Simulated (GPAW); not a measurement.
# Near-edge structure at the O K edge of Ag2O3 (Pn-3m)

What does one-electron theory with a core hole give for the O K edge of Ag2O3 (Pn-3m)?

Calculated with GPAW 26.7.0; X-ray absorption from dipole matrix elements to empty bands, plane-wave PAW PBE.

### 1. The structure

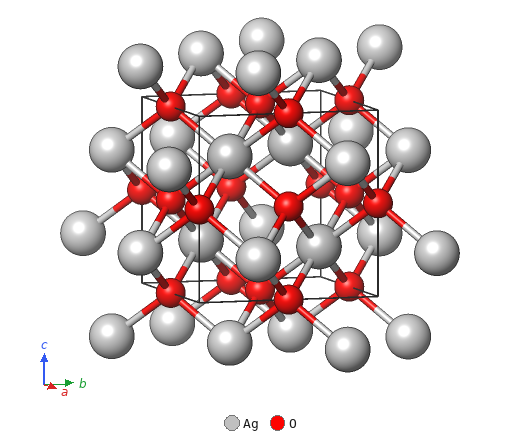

The starting structure, seen slightly off an axis (silver light grey, oxygen red). Some periodic images of atoms are drawn too.

Structure file:

```cif
data_structure
_symmetry_space_group_name_H-M 'Pn-3m:1'
_symmetry_Int_Tables_number 224
_cell_length_a 4.9040
_cell_length_b 4.9040
_cell_length_c 4.9040
_cell_angle_alpha 90.000
_cell_angle_beta 90.000
_cell_angle_gamma 90.000
_cell_volume 117.94
loop_
_atom_site_label
_atom_site_type_symbol
_atom_site_symmetry_multiplicity
_atom_site_Wyckoff_symbol
_atom_site_fract_x
_atom_site_fract_y
_atom_site_fract_z
_atom_site_occupancy
Ag1 Ag 4 b 0.75000 0.25000 0.75000 1
O1 O 6 d 0.00000 0.00000 0.50000 1
```

### 2. Ground state of the crystal

The ground state comes first: it tells whether the system has a gap, which decides how the excited electron is treated.

Input file scf.py:

```python
import numpy as np
from ase import Atoms
from ase.parallel import parprint, paropen
from gpaw import GPAW, PW, FermiDirac, Mixer, MixerDif, setup_paths
from gpaw.test import gen
setup_paths.insert(0, '.')
gen('O', name='nch1s', xcname='PBE', corehole=(1, 0, 0), write_xml=True)
from gpaw.mpi import world
world.barrier()

atoms = Atoms('Ag4O6',
    cell=[[4.904, 0, 0],
     [0, 4.904, 0],
     [0, 0, 4.904]],
    scaled_positions=[[0.75, 0.25, 0.75],
     [0.75, 0.75, 0.25],
     [0.25, 0.75, 0.75],
     [0.25, 0.25, 0.25],
     [0, 0, 0.5],
     [0, 0.5, 0.5],
     [0.5, 0.5, 0],
     [0, 0.5, 0],
     [0.5, 0, 0.5],
     [0.5, 0, 0]],
    pbc=True)
atoms.calc = calc = GPAW(legacy_gpaw=True, mode=PW(500), xc='PBE', setups={4: 'nch1s'},
    kpts={'size': (5, 5, 5), 'gamma': True}, occupations=FermiDirac(0.05),
    charge=0, mixer=Mixer(0.1, 5, 50), maxiter=150,
    convergence={'density': 0.0001}, txt='scf.txt')
energy = atoms.get_potential_energy() + calc.get_reference_energy()
ef = calc.get_fermi_level()
out = dict(energy=energy, fermi=ef, forces=atoms.get_forces().tolist())
parprint(f'all-electron energy {energy:.4f} eV, Fermi level {ef:.4f} eV')
ev = np.array([[calc.get_eigenvalues(k, s) for k in range(len(calc.get_ibz_k_points()))] for s in range(calc.get_number_of_spins())])
out['homo'], out['lumo'], out['counts'] = ev[ev < ef].max(), ev[ev > ef].min(), sorted(set((ev < ef).sum((0, 2)).tolist()))
out['filled'] = (ev[:, 0] < ef).sum(1).tolist()
import json
with paropen('out.json', 'w') as f:
    json.dump(out, f)
```

Started as:

```console
$ OMP_NUM_THREADS=1 mpirun -n 4 gpaw python scf.py
```

Numbers of over 12 decimals in the logs are rounded to 6 here.

The program printed:

```text
Input parameters:
  convergence: {density: 0.0001}
  kpts: {gamma: True,
         size: (5, 5, 5)}
  maxiter: 150
  mixer: {backend: pulay,
          beta: 0.1,
          method: separate,
          nmaxold: 5,
          weight: 50}
  mode: {ecut: 500.0,
         name: pw}
  occupations: {fixmagmom: False,
                name: fermi-dirac,
                width: 0.05}
  setups: {4: nch1s}
  xc: PBE

Initialize ...

[... PAW data sets ...]

Reference energy: -590636.419336  # eV

Spin-paired calculation

[... convergence settings ...]
Symmetries present (total): 8
  [... symmetry matrices ...]

125 k-points: 5 x 5 x 5 Monkhorst-Pack grid
18 k-points in the irreducible part of the Brillouin zone
       k-points in crystal coordinates                weights
   0:     0.00000000    0.00000000    0.00000000          1/125
   1:     0.00000000    0.00000000    0.20000000          2/125
   2:     0.00000000    0.00000000    0.40000000          2/125
   3:     0.20000000    0.00000000    0.00000000          4/125
   4:     0.20000000    0.00000000    0.20000000          8/125
   5:     0.20000000    0.00000000    0.40000000          8/125
   6:     0.20000000    0.20000000    0.00000000          4/125
   7:     0.20000000    0.20000000    0.20000000          8/125
   8:     0.20000000    0.20000000    0.40000000          8/125
   9:     0.40000000    0.00000000    0.00000000          4/125
          ...
  17:     0.40000000    0.40000000    0.40000000          8/125

Wave functions: Plane wave expansion
  Cutoff energy: 500.000 eV
  Number of coefficients (min, max): 2945, 3028
  Pulay-stress correction: 0.000000 eV/Ang^3 (de/decut=0.000000)
  Using FFTW library
  Wavefunction extrapolation:
    Improved wavefunction reuse through dual PAW basis

Occupation numbers: Fermi-Dirac:
  width: 0.0500  # eV

Eigensolver
   Davidson(niter=2)

Densities:
  Coarse grid: 27*27*27 grid
  Fine grid: 54*54*54 grid
  Total Charge: 0.000000

Density mixing:
  Method: separate
  Backend: pulay
  Linear mixing parameter: 0.1
  old densities: 5
  Width of damping distribution: 1.1
  Damping of long wavelength oscillations: 50

[... Hamiltonian set-up ...]
Number of atoms: 10
Number of atomic orbitals: 72
Number of bands in calculation: 67
Number of valence electrons: 104
Bands to converge: occupied

... initialized

Initializing position-dependent things.

Density initialized from atomic densities
Creating initial wave functions:
  67 bands from LCAO basis set

Positions:
   0 Ag     3.678000    1.226000    3.678000    ( 0.0000,  0.0000,  0.0000)
   1 Ag     3.678000    3.678000    1.226000    ( 0.0000,  0.0000,  0.0000)
   2 Ag     1.226000    3.678000    3.678000    ( 0.0000,  0.0000,  0.0000)
   3 Ag     1.226000    1.226000    1.226000    ( 0.0000,  0.0000,  0.0000)
   4 O      0.000000    0.000000    2.452000    ( 0.0000,  0.0000,  0.0000)
   5 O      0.000000    2.452000    2.452000    ( 0.0000,  0.0000,  0.0000)
   6 O      2.452000    2.452000    0.000000    ( 0.0000,  0.0000,  0.0000)
   7 O      0.000000    2.452000    0.000000    ( 0.0000,  0.0000,  0.0000)
   8 O      2.452000    0.000000    2.452000    ( 0.0000,  0.0000,  0.0000)
   9 O      2.452000    0.000000    0.000000    ( 0.0000,  0.0000,  0.0000)

Unit cell:
           periodic     x           y           z      points  spacing
  1. axis:    yes    4.904000    0.000000    0.000000    27     0.1816
  2. axis:    yes    0.000000    4.904000    0.000000    27     0.1816
  3. axis:    yes    0.000000    0.000000    4.904000    27     0.1816

  Lengths:   4.904000   4.904000   4.904000
  Angles:   90.000000  90.000000  90.000000

Effective grid spacing dv^(1/3) = 0.1816

iter:   1   -50.966134
iter:   2   -41.482151   -1.32  -1.12
iter:   3   -37.573291   -1.21  -1.29
iter:   4   -37.583839   -2.84  -1.66
iter:   5   -37.411170   -2.92  -1.70
iter:   6   -37.372751   -3.45  -2.39
iter:   7   -37.370070c  -4.11  -2.62
iter:   8   -37.368862c  -4.52  -3.08
iter:   9   -37.369129c  -5.31  -3.17
iter:  10   -37.369022c  -6.12  -3.69
iter:  11   -37.369024c  -7.84c -4.14c

Converged after 11 iterations.

Dipole moment: (0.000000, -0.000000, 0.000000) |e|*Ang

Energy contributions relative to reference atoms: (reference = -590636.419336)

Kinetic:        +55.678889
Potential:      -53.233182
External:        +0.000000
XC:             -40.311998
Entropy (-ST):   -0.076202
Local:           +0.535368
SIC:             +0.000000
--------------------------
Free energy:    -37.407125
Extrapolated:   -37.369024

Showing only first 2 kpts
 Kpt  Band  Eigenvalues  Occupancy
  0    50      7.06984    0.00001
  0    51      7.06984    0.00001
  0    52      7.06984    0.00001
  0    53      7.16010    0.00000

  1    50      6.59890    0.10722
  1    51      6.92922    0.00015
  1    52      6.96652    0.00007
  1    53      6.96652    0.00007

Fermi level: 6.45535

No gap
No difference between direct/indirect transitions

Forces in eV/Ang:
  0 Ag    0.00236   -0.00236    0.00236
  1 Ag    0.00236    0.00236   -0.00236
  2 Ag   -0.00236    0.00236    0.00236
  3 Ag   -0.00236   -0.00236   -0.00236
  4 O     0.00000    0.00000    0.00000
  5 O     0.00000    0.00000    0.00000
  6 O     0.00000    0.00000    0.00000
  7 O     0.00000    0.00000    0.00000
  8 O     0.00000    0.00000    0.00000
  9 O     0.00000    0.00000    0.00000
Scalar-relativistic atomic PBE calculation for O (Oxygen, Z=8)
Core hole in 1s state (1s occupation: 2.0)
300 radial gridpoints.
|------------------------------------------------|
|------------------------------------------------|
[... the atom generator's iteration count ...]

Energy contributions:
-------------------------
Kinetic:      +74.889487
XC:            -8.275248
Potential:   -141.614183
-------------------------
Total:        -74.999944

state      eigenvalue         ekin         rmax
-----------------------------------------------
1s^2.0 :   -18.913699    29.145489        0.129
2s^2.0 :    -0.880545     3.220963        0.871
2p^4.0 :    -0.331818     2.539146        0.819
-----------------------------------------------
(units: Bohr and Hartree)

Generating PAW setup
Kinetic energy of the core from tauc = 58.337696
Cutoffs:
rc(s)=1.300
rc(p)=1.130
rc(d)=1.170
rc(vbar)=1.300
rc(comp)=1.260
rc(nct)=1.300

Kinetic energy of the core states: 58.290978
Charge: 0.0
Core electrons: 2.0
Valence electrons: 6.0
Pseudo-core charge: 0.000736
Shape function alpha=6.299
Pseudo-electron charge 5.680117
state    eigenvalue         norm
--------------------------------
2s(2) :    -0.880545     1.081993
*s    :     0.119455
2p(4) :    -0.331818     0.878848
*p    :     0.668182
*d    :     0.000000
--------------------------------

Diagonalizing with gridspacing h=0.050

state   all-electron     PAW
-------------------------------
2s:      -0.880545    -0.881653
2p:      -0.331818    -0.335594
*d:                    0.049820
*f:                    0.077145
-------------------------------
all-electron energy -590673.7884 eV, Fermi level 6.4553 eV
```

The job ended after 22 s (4 MPI ranks of Arm Neoverse V2, shared host; peak memory 0.25 GiB).

The mesh shows no gap, so the system is treated as a metal and the core electron is put at the Fermi level (neutral cell).

### 3. Spectrum without a core hole, O atom 5

This cheap baseline ignores the attraction of the hole: it shows the absorber's empty states as they are in the ground state. The data set with a hole of occupation 0 only carries the core orbital.

The absorber has 4 Ag at 2.12 Å (tetrahedral, site symmetry -42m).

Input file xas.py:

```python
import numpy as np
from ase import Atoms
from ase.parallel import parprint, paropen
from gpaw import GPAW, PW, FermiDirac, Mixer, MixerDif, setup_paths
from gpaw.test import gen
setup_paths.insert(0, '.')
gen('O', name='nch1s', xcname='PBE', corehole=(1, 0, 0), write_xml=True)
from gpaw.mpi import world
world.barrier()

atoms = Atoms('Ag4O6',
    cell=[[4.904, 0, 0],
     [0, 4.904, 0],
     [0, 0, 4.904]],
    scaled_positions=[[0.75, 0.25, 0.75],
     [0.75, 0.75, 0.25],
     [0.25, 0.75, 0.75],
     [0.25, 0.25, 0.25],
     [0, 0, 0.5],
     [0, 0.5, 0.5],
     [0.5, 0.5, 0],
     [0, 0.5, 0],
     [0.5, 0, 0.5],
     [0.5, 0, 0]],
    pbc=True)
atoms.calc = calc = GPAW(legacy_gpaw=True, mode=PW(500), xc='PBE', setups={4: 'nch1s'},
    kpts={'size': (7, 7, 7), 'gamma': True}, occupations=FermiDirac(0.1),
    charge=0, mixer=Mixer(0.1, 5, 50), maxiter=150,
    convergence={'density': 0.0001}, txt='scf.txt')
energy = atoms.get_potential_energy() + calc.get_reference_energy()
ef = calc.get_fermi_level()
out = dict(energy=energy, fermi=ef, forces=atoms.get_forces().tolist())
parprint(f'all-electron energy {energy:.4f} eV, Fermi level {ef:.4f} eV')
ev = np.array([[calc.get_eigenvalues(k, s) for k in range(len(calc.get_ibz_k_points()))] for s in range(calc.get_number_of_spins())])
out['homo'], out['lumo'], out['counts'] = ev[ev < ef].max(), ev[ev > ef].min(), sorted(set((ev < ef).sum((0, 2)).tolist()))
out['filled'] = (ev[:, 0] < ef).sum(1).tolist()

from ase.units import Ha
from gpaw.xas import dipole_matrix_elements
nb = int(calc.get_number_of_electrons() / 2) + 73
top, nb = nb, nb + 8 + nb // 12
nscf = calc.fixed_density(kpts={'size': (4, 4, 4), 'gamma': True}, nbands=nb,
    convergence={'bands': top, 'eigenstates': 1e-5}, maxiter=60, txt='nscf.txt')
cell = atoms.cell.array
ops = [cell.T @ U.T @ np.linalg.inv(cell.T) for U in nscf.wfs.kd.symmetry.op_scc]
E = np.arange(-25, 34, 0.1)
fwhm = np.interp(E, [4, 25], [0.9, 3.5])
Y, X, zero, highest = 0, 0, 1e9, 1e9
for spin in range(nscf.get_number_of_spins()):
    wfs = nscf.wfs
    A = dipole_matrix_elements(wfs.setups[4])
    eps = np.zeros((wfs.kd.nibzkpts, nb))
    d = np.zeros((3, A.shape[1], wfs.kd.nibzkpts, nb), complex)
    for kpt in wfs.kpt_u:
        if kpt.s == spin and 4 in kpt.P_ani:
            eps[kpt.k] = kpt.eps_n * Ha
            d[:, :, kpt.k] = (kpt.weight * wfs.nspins / 2) ** 0.5 * np.inner(A, kpt.P_ani[4])
    world.sum(eps)
    world.sum(d)
    T = np.einsum('amkn,bmkn->abkn', d, d.conj()).real
    T = sum(np.einsum('ai,ijkn,bj->abkn', R, T, R) for R in ops) / len(ops)
    empty = eps > ef
    zero, highest = min(zero, eps[empty].min()), min(highest, eps[:, top - 1].min())
    lines = [(eps, T, empty)] if spin == 0 else lines + [(eps, T, empty)]
for eps, T, empty in lines:
    f = np.einsum('aakn->akn', T).reshape(3, -1)
    x = eps.ravel() - zero
    w = np.interp(x, E, fwhm) / 2.35482
    g = np.exp(-0.5 * ((E[:, None] - x) / w) ** 2) / (w * (2 * np.pi) ** 0.5)
    Y = Y + (f * empty.ravel()) @ g.T
    X = X + (f * ~empty.ravel()) @ g.T
out.update(E=E.round(2).tolist(), xas=Y.tolist(), xes=X.tolist(), zero=zero, valid=highest - zero, nk=len(eps), nb=nb)
for i in range(0, len(E), 10):
    parprint(f'{E[i]:7.2f}', *(f'{v:10.3e}' for v in Y[:, i]))
import json
with paropen('out.json', 'w') as f:
    json.dump(out, f)
```

Started as:

```console
$ OMP_NUM_THREADS=1 mpirun -n 4 gpaw python xas.py
```

The program printed:

```text
Input parameters:
  convergence: {density: 0.0001}
  kpts: {gamma: True,
         size: (7, 7, 7)}
  maxiter: 150
  mixer: {backend: pulay,
          beta: 0.1,
          method: separate,
          nmaxold: 5,
          weight: 50}
  mode: {ecut: 500.0,
         name: pw}
  occupations: {fixmagmom: False,
                name: fermi-dirac,
                width: 0.1}
  setups: {4: nch1s}
  xc: PBE

Initialize ...

[...]
*p    :     0.668182
*d    :     0.000000
--------------------------------

Diagonalizing with gridspacing h=0.050

state   all-electron     PAW
-------------------------------
2s:      -0.880545    -0.881653
2p:      -0.331818    -0.335594
*d:                    0.049820
*f:                    0.077145
-------------------------------
all-electron energy -590673.8234 eV, Fermi level 6.4454 eV
[...]
32.00  3.536e-05  3.536e-05  4.118e-05
  33.00  3.639e-05  3.639e-05  4.615e-05
[key lines of the parts left out:]
Converged after 14 iterations.
Dipole moment: (0.000000, 0.000000, -0.000000) |e|*Ang
Free energy:    -37.517023
Fermi level: 6.44541
```

Run time: 87 s. Hardware: 4 MPI ranks; peak memory 0.35 GiB.

The O K spectrum, O atom 5, no core hole (energy from the lowest empty level; intensity scaled to a mean of 1 over the first 20 eV):

```tsv
E (eV)	intensity
-2.0	0.00
-0.5	0.90
1.0	2.19
2.5	0.01
4.0	0.45
5.5	0.63
7.0	0.55
8.5	1.52
10.0	0.88
11.5	0.57
13.0	0.79
14.5	0.96
16.0	1.19
17.5	1.05
19.0	0.75
20.5	0.60
22.0	0.61
23.5	0.94
25.0	1.10
26.5	0.99
28.0	0.74
29.5	0.52
31.0	0.44
```

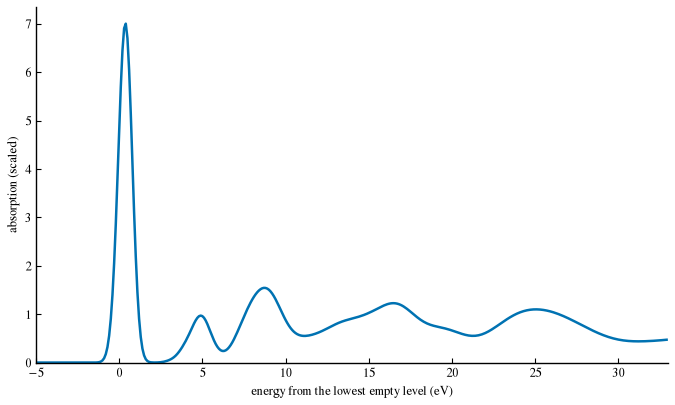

The O K edge, O atom 5, no core hole: main maxima at 0.4, 8.7 and 16.5 eV.

Main maxima below 24 eV (height): 0.4 eV (7.00), 4.9 eV (0.97), 8.7 eV (1.54) and 16.5 eV (1.23). A K edge sees empty p states on the absorber.

The same matrix elements for filled bands give the O K emission of O atom 5 (ground-state approximation; energy from the lowest empty level, largest value 1):

```tsv
E (eV)	emission
-24.0	0.00
-22.5	0.00
-21.0	0.00
-19.5	0.00
-18.0	0.00
-16.5	0.00
-15.0	0.00
-13.5	0.00
-12.0	0.00
-10.5	0.00
-9.0	0.00
-7.5	0.41
-6.0	0.56
-4.5	0.38
-3.0	0.96
-1.5	0.52
0.0	0.36
1.5	0.00
3.0	0.00
```

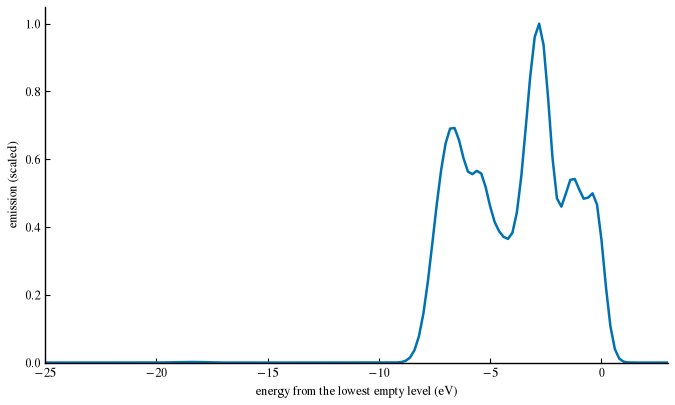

X-ray emission from the filled bands.

Emission maxima: -6.6 eV (0.69), -2.8 eV (1.00) and -1.2 eV (0.54).

### 4. Supercell without a hole, the energy reference

The photon energy needs a difference of total energies, so the cell and mesh of the coming hole run are first run without a hole.

Changes to scf.py since step 2:

```diff
@@ -10,19 +10,29 @@
 
-atoms = Atoms('Ag4O6',
-    cell=[[4.904, 0, 0],
-     [0, 4.904, 0],
-     [0, 0, 4.904]],
-    scaled_positions=[[0.75, 0.25, 0.75],
-     [0.75, 0.75, 0.25],
-     [0.25, 0.75, 0.75],
-     [0.25, 0.25, 0.25],
+atoms = Atoms('Ag8O12',
+    cell=[[4.904, 0, 4.904],
+     [0, 4.904, 4.904],
+     [0, -4.904, 4.904]],
+    scaled_positions=[[0.75, 0.125, 0.875],
+     [0.75, 0.625, 0.375],
+     [0.75, 0.125, 0.375],
+     [0.75, 0.625, 0.875],
+     [0.25, 0.625, 0.875],
+     [0.25, 0.125, 0.375],
+     [0.25, 0.125, 0.875],
+     [0.25, 0.625, 0.375],
+     [0, 0.25, 0.25],
+     [0, 0.75, 0.75],
+     [0, 0.5, 0],
      [0, 0, 0.5],
-     [0, 0.5, 0.5],
+     [0.5, 0, 0.5],
      [0.5, 0.5, 0],
-     [0, 0.5, 0],
-     [0.5, 0, 0.5],
-     [0.5, 0, 0]],
+     [0, 0.25, 0.75],
+     [0, 0.75, 0.25],
+     [0.5, 0, 0],
+     [0.5, 0.5, 0.5],
+     [0.5, 0.75, 0.75],
+     [0.5, 0.25, 0.25]],
     pbc=True)
-atoms.calc = calc = GPAW(legacy_gpaw=True, mode=PW(500), xc='PBE', setups={4: 'nch1s'},
-    kpts={'size': (5, 5, 5), 'gamma': True}, occupations=FermiDirac(0.05),
+atoms.calc = calc = GPAW(legacy_gpaw=True, mode=PW(500), xc='PBE', setups={8: 'nch1s'},
+    kpts={'size': (4, 4, 4), 'gamma': True}, occupations=FermiDirac(0.1),
     charge=0, mixer=Mixer(0.1, 5, 50), maxiter=150,
```

Started as:

```console
$ OMP_NUM_THREADS=1 mpirun -n 4 gpaw python scf.py
```

The program printed:

```text
Input parameters:
  convergence: {density: 0.0001}
  kpts: {gamma: True,
         size: (4, 4, 4)}
  maxiter: 150
  mixer: {backend: pulay,
          beta: 0.1,
          method: separate,
          nmaxold: 5,
          weight: 50}
  mode: {ecut: 500.0,
         name: pw}
  occupations: {fixmagmom: False,
                name: fermi-dirac,
                width: 0.1}
  setups: {8: nch1s}
  xc: PBE

Initialize ...

[...]
2s(2) :    -0.880545     1.081993
*s    :     0.119455
2p(4) :    -0.331818     0.878848
*p    :     0.668182
*d    :     0.000000
--------------------------------

Diagonalizing with gridspacing h=0.050

state   all-electron     PAW
-------------------------------
2s:      -0.880545    -0.881653
2p:      -0.331818    -0.335594
*d:                    0.049820
*f:                    0.077145
-------------------------------
all-electron energy -1181347.6620 eV, Fermi level 6.4406 eV
[key lines of the parts left out:]
Converged after 14 iterations.
Dipole moment: (-0.000000, -34.388457, -0.000011) |e|*Ang
Free energy:    -75.048473
Fermi level: 6.44062
```

Run time: 2.1 min. Hardware: 4 MPI ranks; peak memory 0.44 GiB.

Reference energy: -1181347.662 eV with the cores included.

(Part 1 of 3 ends here.)

[Banner, clock and machine lines of the logs are left out without a mark of their own.]

[Logs are printed without paths, hosts, clocks, repeated set-up lines and the standing remarks that a program may print on its own settings, such as how far it seeks lower states.]

[Hosts, paths, dates, database ids (printed as entryN), source tags and the programs' standing remarks are cut or masked in the printed files.]

[Lists of maxima count a maximum above −3 eV only where it reaches 4 % of the highest in the window and stands out from its surroundings by 2 % of it (1.5 % where it reaches 55 %); shoulders and weaker maxima are passed over, and of the rest the first, up to two pre-edge ones and the few strongest are named.]
